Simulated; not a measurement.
# Which axis? Three views of EuFe₂As₂

EuFe₂As₂ (space group I4/mmm, No. 139), a = 3.971 Å and c = 10.784 Å. Cell and atoms were relaxed with PBE.

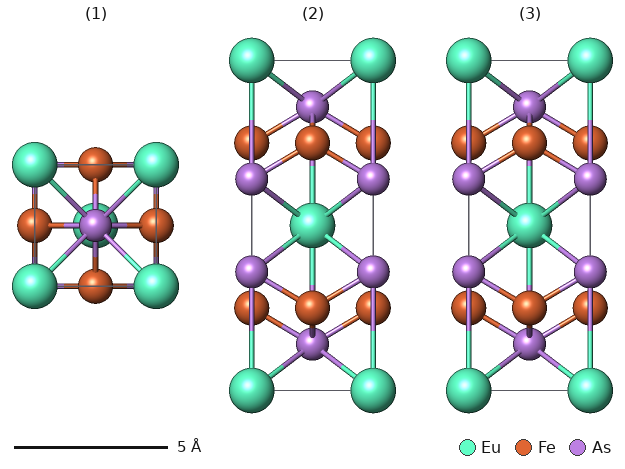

## Read from the plot

1. Which panel looks down c?

## Answers

1. Panel (1). Down c the outline of a tetragonal cell is a square, 3.97 Å on a side. The other two show rectangles of 3.97 by 10.78 Å.

Atoms that lie behind one another merge in such a view: the 27 balls drawn show at 17 places down a, 17 places down b and 9 places down c.

Measured cost: 1.9 min on 8 threads of Arm Neoverse V2, shared host (cell relaxation, PBE, spin-polarised, EuFe2As2, 5 atoms, k-mesh 10×10×10, cutoff 420 eV).
